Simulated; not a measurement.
Run report: CH2O, single-point calculation

- system: CH2O
- method: RKS HSE06 (plane-wave form)-D4/def2-TZVPPD

The geometry comes from this level: PBE0-D4/def2-TZVP.

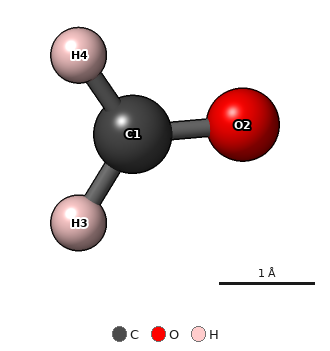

Figure 1. The structure (ball-and-stick view, seen at a tilt; atoms are numbered from 1 in the order of the input).

Input file
```yaml
crystal:
  periodic: [false, false, false]
  atoms:
    - {symbol: C, position_ang: [-0.226108, 0.077698, 2.194133]}
    - {symbol: O, position_ang: [0.962640, 0.019638, 2.082741]}
    - {symbol: H, position_ang: [-0.899611, 0.083157, 1.313396]}
    - {symbol: H, position_ang: [-0.722006, 0.129371, 3.184458]}
basis:
  gaussian: {orbitals: "def2-TZVPPD.json"}
hamiltonian: {xc: hse06, dispersion: d4}
```

Launch command:
```bash
dft run in.yaml --threads 4 --pin off --events-out ev --progress --plain --max-ram 9574MiB
```

What the program printed
```
Functional definition: HSE06
  name "HSE06"
  cite "Heyd, Scuseria & Ernzerhof, J. Chem. Phys. 118, 8207 (2003) doi:10.1063/1.1564060"
  cite "Krukau, Vydrov, Izmaylov & Scuseria, J. Chem. Phys. 125, 224106 (2006) doi:10.1063/1.2404663"
  cite "Heyd & Scuseria, J. Chem. Phys. 120, 7274 (2004) doi:10.1063/1.1668634"
  cite "Ernzerhof & Perdew, J. Chem. Phys. 109, 3313 (1998) doi:10.1063/1.476928"
  cite "Perdew, Burke & Ernzerhof, Phys. Rev. Lett. 77, 3865 (1996) doi:10.1103/PhysRevLett.77.3865"
  parent pbe
  parameter a = 0.25
  parameter omega = 0.11/bohr
  # The whole range is PBE's own exchange, as in plane waves. The composition of these papers is wPBEh.
  exchange = pbe_x - a*pbe_x_sr(omega) + a*exact_x_sr(omega)
  correlation = pbe_c
476 factors; their error is unknown
48 factors; integrals over basis functions are off by at most 8.7e-6 eV
mean field evaluation 1: about -3110.4433 eV, gradient 4.0e1 eV
mean field evaluation 2: about -3103.8633 eV, gradient 7.2e1 eV
mean field evaluation 4: about -3113.3643 eV, gradient 2.3e0 eV
mean field evaluation 8: about -3113.3774 eV, gradient 5.3e-2 eV
mean field -3113.37744229 eV, -114.4145106810 hartree, gradient 3.1e-5 eV, S^2 0.000000; 0 other end points of the search recorded, 0 dependent functions left out
reference -3113.37748147 eV, -114.4145121211 hartree; 8, 8 occupied and 103, 103 virtual orbitals, 476 factors
Total energy: -3113.39529730 eV, -114.4151668406 hartree
```

Key numbers

```csv
quantity,value
outcome,converged
total energy,−3113.3953 eV
mean-field energy,−3113.3775 eV
dispersion energy,−0.0178 eV
SCF solution under orbital rotations,stable
hardware,"4 threads of Arm Neoverse V2, 23 GiB of memory available, shared host"
peak memory,0.48 GiB
```

Run time: the run behind this (4 atoms in its input) took 0.35 s (wall time) on 4 threads of Arm Neoverse V2. The machine was shared with other jobs. The program was a development build.
